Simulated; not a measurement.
# SiSbH5: single points with varied inputs

How do the results and run time of SiSbH5 respond when the settings are drawn wide?

Method: the settings change from run to run; program: unnamed code, Gaussian basis.

### 1 The molecule

An earlier PBE0-D4 in a triple-zeta def2 set relaxation fixed the geometry. Sb takes a core potential in def2 sets; no spin-orbit term is included.

7 atoms, charge 0, spin multiplicity 1.

Atoms are counted from 1 here; the program's logs count them from 0.

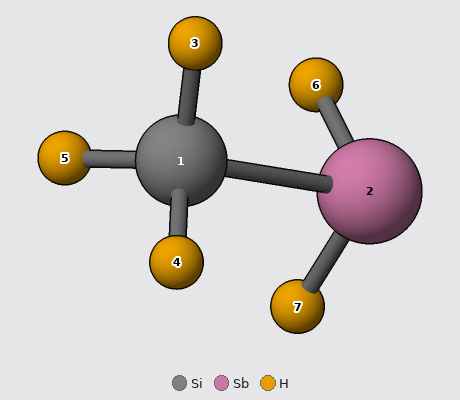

The structure; silicon grey, antimony pink, hydrogen amber; atoms are numbered from 1 in the order of the file.

As a file:

```xyz
7

Si   -0.6481   -0.5393   -0.4471
Sb    1.1767    0.1378    1.2374
H    -1.8828   -0.8894    0.3039
H    -0.1877   -1.7434   -1.1883
H    -0.9614    0.5386   -1.4199
H     0.4242    1.6510    1.4885
H     2.1405    0.7767   -0.0203
```

### 2 wB97M-V/def2-TZVPD

Set apart from the defaults: a grid of angular degree 23, the search for lower states set to full.

Contents of in.yaml:

```yaml
crystal:
  periodic: [false, false, false]
  atoms:
    - {symbol: Si, position_ang: [-0.648085, -0.539314, -0.447082]}
    - {symbol: Sb, position_ang: [1.176677, 0.137814, 1.237380]}
    - {symbol: H, position_ang: [-1.882825, -0.889447, 0.303868]}
    - {symbol: H, position_ang: [-0.187742, -1.743379, -1.188290]}
    - {symbol: H, position_ang: [-0.961448, 0.538594, -1.419863]}
    - {symbol: H, position_ang: [0.424213, 1.650988, 1.488510]}
    - {symbol: H, position_ang: [2.140511, 0.776745, -0.020324]}
basis:
  gaussian: {orbitals: def2-TZVPD, final_grid: {core_spheres: 8, valence_spheres: 7, degree: 23}}
hamiltonian: {xc: {name: wB97M-V}}
scf: {lower_state_search: full}
output: {forces: true}
```

Launch:

```bash
dft run in.yaml --threads 2 --pin off --events-out ev --progress --plain --max-ram 32768MiB --backend cpu
```

The program printed:

```text
Functional definition: wB97M-V
  name "wB97M-V"
  cite "Mardirossian & Head-Gordon, J. Chem. Phys. 144, 214110 (2016) doi:10.1063/1.4952647"
  cite "Becke, J. Chem. Phys. 107, 8554 (1997) doi:10.1063/1.475007"
  cite "Vydrov & Van Voorhis, J. Chem. Phys. 133, 244103 (2010) doi:10.1063/1.3521275"
  # Of w^i u^j: cxij and so on, Table III.
  parameter omega = 0.3/bohr
  parameter cx = 0.15
  parameter cx01 = 1.007
  parameter cx10 = 0.259
  parameter css00 = 0.443
  parameter css04 = -1.437
  parameter css10 = -4.535
  parameter css20 = -3.390
  parameter css43 = 4.278
  parameter cos00 = 1.000
  parameter cos10 = 1.358
  parameter cos20 = 2.924
  parameter cos21 = -8.812
  parameter cos60 = -1.390
  parameter cos61 = 9.142
  parameter b = 6.0
  parameter c = 0.01
  gx(w, u) = 1 - cx + cx01*u + cx10*w
  gss(w, u) = css00 + css04*u^4 + css10*w + css20*w^2 + css43*w^4*u^3
  gos(w, u) = cos00 + cos10*w + (cos20 + cos21*u)*w^2 + (cos60 + cos61*u)*w^6
  exchange = spin_sum(e_x_unif_sr(omega)*gx(b97_w, b97_u_x)) + cx*exact_x_sr(omega) + exact_x_lr(omega)
  correlation = spin_sum(e_c_pw_mod_same_spin*gss(b97_w, b97_u_same))
      + integral(e_c_pw_mod_opposite_spin*gos(b97_w_opposite, b97_u_opposite)) + vv10(b, c)
1002 factors; their error is unknown
358 factors; integrals over basis functions are off by at most 1.0e-5 eV
mean field evaluation 1: about -14494.1100 eV, gradient 7.9e0 eV
mean field evaluation 2: about -14494.3653 eV, gradient 2.3e0 eV
mean field evaluation 4: about -14494.3915 eV, gradient 2.1e-1 eV
mean field evaluation 8: about -14494.4882 eV, gradient 4.1e-2 eV
mean field evaluation 16: about -14494.4883 eV, gradient 6.0e-5 eV
mean field -14494.48825681 eV, -532.6626187208 hartree, gradient 6.0e-5 eV, S^2 0.000000; 0 other end points of the search recorded, 0 dependent functions left out
the calculation of the forces begins
reference -14494.48831905 eV, -532.6626210081 hartree; 21, 21 occupied and 123, 123 virtual orbitals, 1002 factors
Total energy: -14494.48831905 eV, -532.6626210081 hartree
Atom 0 at    -0.648085    -0.539314    -0.447082 Å, force    -0.021804    -0.025544    -0.010251 eV/Å
Atom 1 at     1.176677     0.137814     1.237380 Å, force    -0.087319     0.143048    -0.182586 eV/Å
Atom 2 at    -1.882825    -0.889447     0.303868 Å, force     0.128123     0.037122    -0.081172 eV/Å
Atom 3 at    -0.187742    -1.743379    -1.188290 Å, force    -0.050421     0.126597     0.075870 eV/Å
Atom 4 at    -0.961448     0.538594    -1.419863 Å, force     0.041751    -0.112689     0.111739 eV/Å
Atom 5 at     0.424213     1.650988     1.488510 Å, force     0.052427    -0.113710    -0.007389 eV/Å
Atom 6 at     2.140511     0.776745    -0.020324 Å, force    -0.062757    -0.054824     0.093789 eV/Å
Dipole moment:     0.002880    -0.032417     0.022256 e Å
```

It took 5.5 s on 2 threads, shared host; peak memory 0.36 GiB.

Largest force 0.248 eV/Å, dipole 0.19 D.

### 3 rPW86-PBE/def2-mTZVPP

This run has D3(BJ) dispersion.

in.yaml: that of step 2 with these lines changed.

```diff
@@ -11,5 +11,3 @@
 basis:
-  gaussian: {orbitals: def2-TZVPD, final_grid: {core_spheres: 8, valence_spheres: 7, degree: 23}}
-hamiltonian: {xc: {name: wB97M-V}}
-scf: {lower_state_search: full}
-output: {forces: true}
+  gaussian: {orbitals: def2-mTZVPP}
+hamiltonian: {xc: {name: rPW86-PBE}, dispersion: d3bj}
```

Launched as before.

The program printed:

```text
Functional definition: rPW86-PBE
  name "rPW86-PBE"
  cite "Murray, Lee & Langreth, J. Chem. Theory Comput. 5, 2754 (2009) doi:10.1021/ct900365q"
  cite "Perdew, Burke & Ernzerhof, Phys. Rev. Lett. 77, 3865 (1996) doi:10.1103/PhysRevLett.77.3865"
  parent pbe
  exchange = rpw86_x
  correlation = pbe_c
906 factors; their error is unknown
mean field evaluation 1: about -14510.4347 eV, gradient 1.5e1 eV
mean field evaluation 2: about -14510.5430 eV, gradient 1.4e1 eV
mean field evaluation 4: about -14511.4076 eV, gradient 8.0e-1 eV
mean field evaluation 8: about -14511.3909 eV, gradient 4.0e-2 eV
mean field -14511.39085991 eV, -533.2837779279 hartree, gradient 2.2e-5 eV, S^2 0.000000; 0 other end points of the search recorded, 0 dependent functions left out
reference -14511.39097678 eV, -533.2837822225 hartree; 21, 21 occupied and 67, 67 virtual orbitals, 906 factors
Total energy: -14511.53269049 eV, -533.2889901054 hartree
```

Wall time 2.1 s (2 threads, shared host).

### 4 wB97M-V/STO-3G

This run has charge +1, multiplicity 2, restricted open-shell orbitals, atoms shaken by 0.08 Å.

Contents of in.yaml:

```yaml
crystal:
  periodic: [false, false, false]
  atoms:
    - {symbol: Si, position_ang: [-0.551360, -0.691522, -0.510412]}
    - {symbol: Sb, position_ang: [1.302005, 0.208861, 1.153883]}
    - {symbol: H, position_ang: [-1.920295, -0.850727, 0.463780]}
    - {symbol: H, position_ang: [-0.230288, -1.719281, -1.148701]}
    - {symbol: H, position_ang: [-0.812425, 0.558410, -1.386391]}
    - {symbol: H, position_ang: [0.488612, 1.656249, 1.459286]}
    - {symbol: H, position_ang: [2.275305, 0.723425, -0.030029]}
basis:
  gaussian: {orbitals: STO-3G}
total_charge: 1
magnetization: {spin_polarized: false, initial_magnetization: 1}
hamiltonian: {xc: {name: wB97M-V}}
output: {forces: true}
```

Launched as before.

The program printed:

```text
Functional definition: wB97M-V
  name "wB97M-V"
  cite "Mardirossian & Head-Gordon, J. Chem. Phys. 144, 214110 (2016) doi:10.1063/1.4952647"
  cite "Becke, J. Chem. Phys. 107, 8554 (1997) doi:10.1063/1.475007"
  cite "Vydrov & Van Voorhis, J. Chem. Phys. 133, 244103 (2010) doi:10.1063/1.3521275"
  # Of w^i u^j: cxij and so on, Table III.
  parameter omega = 0.3/bohr
  parameter cx = 0.15
  parameter cx01 = 1.007
  parameter cx10 = 0.259
  parameter css00 = 0.443
  parameter css04 = -1.437
  parameter css10 = -4.535
  parameter css20 = -3.390
  parameter css43 = 4.278
  parameter cos00 = 1.000
  parameter cos10 = 1.358
  parameter cos20 = 2.924
  parameter cos21 = -8.812
  parameter cos60 = -1.390
  parameter cos61 = 9.142
  parameter b = 6.0
  parameter c = 0.01
  gx(w, u) = 1 - cx + cx01*u + cx10*w
  gss(w, u) = css00 + css04*u^4 + css10*w + css20*w^2 + css43*w^4*u^3
  gos(w, u) = cos00 + cos10*w + (cos20 + cos21*u)*w^2 + (cos60 + cos61*u)*w^6
  exchange = spin_sum(e_x_unif_sr(omega)*gx(b97_w, b97_u_x)) + cx*exact_x_sr(omega) + exact_x_lr(omega)
  correlation = spin_sum(e_c_pw_mod_same_spin*gss(b97_w, b97_u_same))
      + integral(e_c_pw_mod_opposite_spin*gos(b97_w_opposite, b97_u_opposite)) + vv10(b, c)
430 factors; integrals over basis functions are off by at most 4.2e-5 eV
145 factors; integrals over basis functions are off by at most 2.0e-6 eV
mean field evaluation 1: about -178027.3673 eV, gradient 8.1e0 eV
mean field evaluation 2: about -178027.3113 eV, gradient 8.0e0 eV
mean field evaluation 4: about -178027.6903 eV, gradient 4.6e-1 eV
mean field evaluation 8: about -178027.6938 eV, gradient 9.4e-3 eV
mean field evaluation 16: about -177962.9574 eV, gradient 8.1e1 eV
mean field -178027.69376872 eV, -6542.3970744957 hartree, gradient 1.9e-5 eV, S^2 0.750000; 0 other end points of the search recorded, 0 dependent functions left out
the calculation of the forces begins
reference -178027.69379627 eV, -6542.3970755079 hartree; 35, 34 occupied and 6, 7 virtual orbitals, 430 factors
Total energy: -178027.69379627 eV, -6542.3970755079 hartree
Atom 0 at    -0.551360    -0.691522    -0.510412 Å, force    -6.185712     7.567140     5.663506 eV/Å
Atom 1 at     1.302005     0.208861     1.153883 Å, force    -2.003083     0.248641    -1.189767 eV/Å
Atom 2 at    -1.920295    -0.850727     0.463780 Å, force     3.513486     0.173941    -2.366817 eV/Å
Atom 3 at    -0.230288    -1.719281    -1.148701 Å, force     2.245895    -6.135854    -3.637693 eV/Å
Atom 4 at    -0.812425     0.558410    -1.386391 Å, force     0.831205    -1.757075     1.265124 eV/Å
Atom 5 at     0.488612     1.656249     1.459286 Å, force     0.550802    -0.394706     0.432131 eV/Å
Atom 6 at     2.275305     0.723425    -0.030029 Å, force     1.047408     0.297914    -0.166484 eV/Å
Dipole moment:    -0.002340    -0.018462    -0.037692 e Å
```

It took 5.5 s on 2 threads, shared host.

Largest force 11.296 eV/Å.

### 5 wB97M-V/def2-SVP

This run has high accuracy.

Contents of in.yaml:

```yaml
crystal:
  periodic: [false, false, false]
  atoms:
    - {symbol: Si, position_ang: [-0.648085, -0.539314, -0.447082]}
    - {symbol: Sb, position_ang: [1.176677, 0.137814, 1.237380]}
    - {symbol: H, position_ang: [-1.882825, -0.889447, 0.303868]}
    - {symbol: H, position_ang: [-0.187742, -1.743379, -1.188290]}
    - {symbol: H, position_ang: [-0.961448, 0.538594, -1.419863]}
    - {symbol: H, position_ang: [0.424213, 1.650988, 1.488510]}
    - {symbol: H, position_ang: [2.140511, 0.776745, -0.020324]}
basis:
  gaussian: {orbitals: def2-SVP}
hamiltonian: {xc: {name: wB97M-V}}
accuracy: high
```

The command is unchanged.

The program printed:

```text
Functional definition: wB97M-V
  name "wB97M-V"
  cite "Mardirossian & Head-Gordon, J. Chem. Phys. 144, 214110 (2016) doi:10.1063/1.4952647"
  cite "Becke, J. Chem. Phys. 107, 8554 (1997) doi:10.1063/1.475007"
  cite "Vydrov & Van Voorhis, J. Chem. Phys. 133, 244103 (2010) doi:10.1063/1.3521275"
  # Of w^i u^j: cxij and so on, Table III.
  parameter omega = 0.3/bohr
  parameter cx = 0.15
  parameter cx01 = 1.007
  parameter cx10 = 0.259
  parameter css00 = 0.443
  parameter css04 = -1.437
  parameter css10 = -4.535
  parameter css20 = -3.390
  parameter css43 = 4.278
  parameter cos00 = 1.000
  parameter cos10 = 1.358
  parameter cos20 = 2.924
  parameter cos21 = -8.812
  parameter cos60 = -1.390
  parameter cos61 = 9.142
  parameter b = 6.0
  parameter c = 0.01
  gx(w, u) = 1 - cx + cx01*u + cx10*w
  gss(w, u) = css00 + css04*u^4 + css10*w + css20*w^2 + css43*w^4*u^3
  gos(w, u) = cos00 + cos10*w + (cos20 + cos21*u)*w^2 + (cos60 + cos61*u)*w^6
  exchange = spin_sum(e_x_unif_sr(omega)*gx(b97_w, b97_u_x)) + cx*exact_x_sr(omega) + exact_x_lr(omega)
  correlation = spin_sum(e_c_pw_mod_same_spin*gss(b97_w, b97_u_same))
      + integral(e_c_pw_mod_opposite_spin*gos(b97_w_opposite, b97_u_opposite)) + vv10(b, c)
1628 factors; integrals over basis functions are off by at most 3.6e-9 eV
351 factors; integrals over basis functions are off by at most 2.0e-9 eV
mean field evaluation 1: about -14491.1117 eV, gradient 6.4e0 eV
mean field evaluation 2: about -14491.2930 eV, gradient 1.6e0 eV
mean field evaluation 4: about -14491.3065 eV, gradient 6.9e-1 eV
mean field evaluation 8: about -14491.3648 eV, gradient 3.6e-2 eV
mean field evaluation 16: about -14491.3648 eV, gradient 5.8e-6 eV
mean field -14491.36484039 eV, -532.5478352846 hartree, gradient 6.7e-8 eV, S^2 0.000000; 0 other end points of the search recorded, 0 dependent functions left out
reference -14491.36484466 eV, -532.5478354415 hartree; 21, 21 occupied and 48, 48 virtual orbitals, 1628 factors
Total energy: -14491.36484466 eV, -532.5478354415 hartree
```

It took 20 s on 2 threads, shared host; peak memory 0.48 GiB.

### 6 B3LYP5/def2-mTZVPP

Set apart from the defaults: unrestricted orbitals, atoms shaken by 0.08 Å.

Contents of in.yaml:

```yaml
crystal:
  periodic: [false, false, false]
  atoms:
    - {symbol: Si, position_ang: [-0.768987, -0.468462, -0.413763]}
    - {symbol: Sb, position_ang: [1.270572, 0.180608, 1.311780]}
    - {symbol: H, position_ang: [-1.950605, -0.951999, 0.333866]}
    - {symbol: H, position_ang: [-0.093730, -1.868126, -1.211954]}
    - {symbol: H, position_ang: [-0.982835, 0.634461, -1.467165]}
    - {symbol: H, position_ang: [0.275514, 1.616353, 1.361096]}
    - {symbol: H, position_ang: [2.144032, 0.725498, 0.005336]}
basis:
  gaussian: {orbitals: def2-mTZVPP}
magnetization: {spin_polarized: true, initial_magnetization: 0}
hamiltonian: {xc: {name: B3LYP5}}
output: {forces: true}
```

Launched as before.

The program printed:

```text
Functional definition: B3LYP5
  name "B3LYP5"
  cite "Stephens, Devlin, Chabalowski & Frisch, J. Phys. Chem. 98, 11623 (1994) doi:10.1021/j100096a001"
  cite "Becke, Phys. Rev. A 38, 3098 (1988) doi:10.1103/PhysRevA.38.3098"
  cite "Lee, Yang & Parr, Phys. Rev. B 37, 785 (1988) doi:10.1103/PhysRevB.37.785"
  cite "Vosko, Wilk & Nusair, Can. J. Phys. 58, 1200 (1980) doi:10.1139/p80-159"
  parameter a0 = 0.2
  parameter ax = 0.72
  parameter ac = 0.81
  exchange = (1 - a0 - ax)*slater_x + ax*b88_x + a0*exact_x
  correlation = (1 - ac)*vwn5_c + ac*lyp_c
903 factors; integrals over basis functions are off by at most 9.3e-4 eV
mean field evaluation 1: about -14494.1404 eV, gradient 6.5e0 eV
mean field evaluation 2: about -14494.2672 eV, gradient 5.1e0 eV
mean field evaluation 4: about -14494.4924 eV, gradient 3.2e-1 eV
mean field evaluation 8: about -14494.5120 eV, gradient 2.6e-2 eV
mean field -14494.51201790 eV, -532.6634919246 hartree, gradient 1.8e-5 eV, S^2 0.000000; 0 other end points of the search recorded, 0 dependent functions left out
the calculation of the forces begins
reference -14494.51227804 eV, -532.6635014848 hartree; 21, 21 occupied and 67, 67 virtual orbitals, 903 factors
Total energy: -14494.51227804 eV, -532.6635014848 hartree
Atom 0 at    -0.768987    -0.468462    -0.413763 Å, force     2.238790    -1.909325    -1.276819 eV/Å
Atom 1 at     1.270572     0.180608     1.311780 Å, force    -1.704553    -0.085911     0.031283 eV/Å
Atom 2 at    -1.950605    -0.951999     0.333866 Å, force    -0.134856     0.254819    -0.128587 eV/Å
Atom 3 at    -0.093730    -1.868126    -1.211954 Å, force    -1.228668     2.134232     1.029592 eV/Å
Atom 4 at    -0.982835     0.634461    -1.467165 Å, force    -0.099757    -0.717217     0.761971 eV/Å
Atom 5 at     0.275514     1.616353     1.361096 Å, force     0.532029    -0.048938     0.202122 eV/Å
Atom 6 at     2.144032     0.725498     0.005336 Å, force     0.397014     0.372341    -0.619561 eV/Å
Dipole moment:    -0.009889     0.053665     0.072686 e Å
```

It took 3.4 s on 2 threads, shared host.

Largest force 3.207 eV/Å, dipole 0.44 D, ⟨S²⟩ 0.000.

### 7 wB97M-V/x2c-TZVPPall

Contents of in.yaml:

```yaml
crystal:
  periodic: [false, false, false]
  atoms:
    - {symbol: Si, position_ang: [-0.648085, -0.539314, -0.447082]}
    - {symbol: Sb, position_ang: [1.176677, 0.137814, 1.237380]}
    - {symbol: H, position_ang: [-1.882825, -0.889447, 0.303868]}
    - {symbol: H, position_ang: [-0.187742, -1.743379, -1.188290]}
    - {symbol: H, position_ang: [-0.961448, 0.538594, -1.419863]}
    - {symbol: H, position_ang: [0.424213, 1.650988, 1.488510]}
    - {symbol: H, position_ang: [2.140511, 0.776745, -0.020324]}
basis:
  gaussian: {orbitals: x2c-TZVPPall}
hamiltonian: {xc: {name: wB97M-V}}
output: {forces: true}
```

Same command.

The program printed:

```text
Functional definition: wB97M-V
  name "wB97M-V"
  cite "Mardirossian & Head-Gordon, J. Chem. Phys. 144, 214110 (2016) doi:10.1063/1.4952647"
  cite "Becke, J. Chem. Phys. 107, 8554 (1997) doi:10.1063/1.475007"
  cite "Vydrov & Van Voorhis, J. Chem. Phys. 133, 244103 (2010) doi:10.1063/1.3521275"
  # Of w^i u^j: cxij and so on, Table III.
  parameter omega = 0.3/bohr
  parameter cx = 0.15
  parameter cx01 = 1.007
  parameter cx10 = 0.259
  parameter css00 = 0.443
  parameter css04 = -1.437
  parameter css10 = -4.535
  parameter css20 = -3.390
  parameter css43 = 4.278
  parameter cos00 = 1.000
  parameter cos10 = 1.358
  parameter cos20 = 2.924
  parameter cos21 = -8.812
  parameter cos60 = -1.390
  parameter cos61 = 9.142
  parameter b = 6.0
  parameter c = 0.01
  gx(w, u) = 1 - cx + cx01*u + cx10*w
  gss(w, u) = css00 + css04*u^4 + css10*w + css20*w^2 + css43*w^4*u^3
  gos(w, u) = cos00 + cos10*w + (cos20 + cos21*u)*w^2 + (cos60 + cos61*u)*w^6
  exchange = spin_sum(e_x_unif_sr(omega)*gx(b97_w, b97_u_x)) + cx*exact_x_sr(omega) + exact_x_lr(omega)
  correlation = spin_sum(e_c_pw_mod_same_spin*gss(b97_w, b97_u_same))
      + integral(e_c_pw_mod_opposite_spin*gos(b97_w_opposite, b97_u_opposite)) + vv10(b, c)
1163 factors; their error is unknown
239 factors; integrals over basis functions are off by at most 1.2e-5 eV
mean field evaluation 1: about -184316.3276 eV, gradient 8.7e0 eV
mean field evaluation 2: about -184316.5901 eV, gradient 3.6e0 eV
mean field evaluation 4: about -184316.6250 eV, gradient 2.7e-1 eV
mean field evaluation 8: about -184316.8875 eV, gradient 3.2e-1 eV
mean field evaluation 16: about -184316.8876 eV, gradient 2.8e-5 eV
mean field -184316.88758498 eV, -6773.5206842743 hartree, gradient 2.8e-5 eV, S^2 0.000000; 0 other end points of the search recorded, 0 dependent functions left out
the calculation of the forces begins
reference -184316.88763110 eV, -6773.5206859695 hartree; 35, 35 occupied and 137, 137 virtual orbitals, 1163 factors
Total energy: -184316.88763110 eV, -6773.5206859695 hartree
Relativity: scalar
Atom 0 at    -0.648085    -0.539314    -0.447082 Å, force    -0.048499    -0.034563    -0.035282 eV/Å
Atom 1 at     1.176677     0.137814     1.237380 Å, force    -0.074574     0.126957    -0.158831 eV/Å
Atom 2 at    -1.882825    -0.889447     0.303868 Å, force     0.150218     0.042589    -0.098726 eV/Å
Atom 3 at    -0.187742    -1.743379    -1.188290 Å, force    -0.062577     0.149349     0.088532 eV/Å
Atom 4 at    -0.961448     0.538594    -1.419863 Å, force     0.045540    -0.135702     0.129167 eV/Å
Atom 5 at     0.424213     1.650988     1.488510 Å, force     0.043936    -0.099380    -0.005455 eV/Å
Atom 6 at     2.140511     0.776745    -0.020324 Å, force    -0.054042    -0.049250     0.080595 eV/Å
Dipole moment:     0.007484    -0.032947     0.027795 e Å
```

Wall time 13 s (2 threads, shared host); peak memory 0.57 GiB.

Largest force 0.217 eV/Å, dipole 0.21 D.

### 8 wB97/STO-3G

This run has unrestricted orbitals, the search for lower states set to off.

in.yaml: that of step 7 with these lines changed.

```diff
@@ -11,4 +11,5 @@
 basis:
-  gaussian: {orbitals: x2c-TZVPPall}
-hamiltonian: {xc: {name: wB97M-V}}
-output: {forces: true}
+  gaussian: {orbitals: STO-3G}
+magnetization: {spin_polarized: true, initial_magnetization: 0}
+hamiltonian: {xc: {name: wB97}}
+scf: {lower_state_search: off}
```

Launched as before.

The program printed:

```text
Functional definition: wB97
  name "wB97"
  cite "Chai & Head-Gordon, J. Chem. Phys. 128, 084106 (2008) doi:10.1063/1.2834918"
  cite "Becke, J. Chem. Phys. 107, 8554 (1997) doi:10.1063/1.475007"
  parameter omega = 0.4/bohr
  parameter cx1 = 1.13116
  parameter cx2 = -2.74915
  parameter cx3 = 12.0900
  parameter cx4 = -5.71642
  parameter css1 = -2.55352
  parameter css2 = 11.8926
  parameter css3 = -26.9452
  parameter css4 = 17.0927
  parameter cos1 = 3.99051
  parameter cos2 = -17.0066
  parameter cos3 = 1.07292
  parameter cos4 = 8.88211
  # The coefficients of nought are those of the uniform gas.
  exchange = spin_sum(e_x_unif_sr(omega)*poly(b97_u_x, 1, cx1, cx2, cx3, cx4)) + exact_x_lr(omega)
  correlation = spin_sum(e_c_pw_same_spin*poly(b97_u_same, 1, css1, css2, css3, css4))
      + integral(e_c_pw_opposite_spin*poly(b97_u_opposite, 1, cos1, cos2, cos3, cos4))
these checks for a lower state are left out or cut short: stability, starts, cluster_reference, orbital_swaps, neighbouring_geometries, increment
433 factors; integrals over basis functions are off by at most 3.5e-5 eV
146 factors; integrals over basis functions are off by at most 5.8e-6 eV
mean field evaluation 1: about -178041.7025 eV, gradient 8.2e0 eV
mean field evaluation 2: about -178042.2701 eV, gradient 2.7e0 eV
mean field evaluation 4: about -178042.3177 eV, gradient 3.3e-1 eV
mean field evaluation 8: about -178042.2420 eV, gradient 2.8e-3 eV
mean field -178042.24198597 eV, -6542.9317116184 hartree, gradient 7.4e-7 eV, S^2 0.000000; 0 other end points of the search recorded, 0 dependent functions left out
reference -178042.24197975 eV, -6542.9317113896 hartree; 35, 35 occupied and 6, 6 virtual orbitals, 433 factors
Total energy: -178042.24197975 eV, -6542.9317113896 hartree
Checks for a lower state left out: stability, starts, cluster_reference, orbital_swaps, neighbouring_geometries, increment
```

It took 1.9 s on 2 threads, shared host.

⟨S²⟩ 0.000.

[end of part 1 of 2]
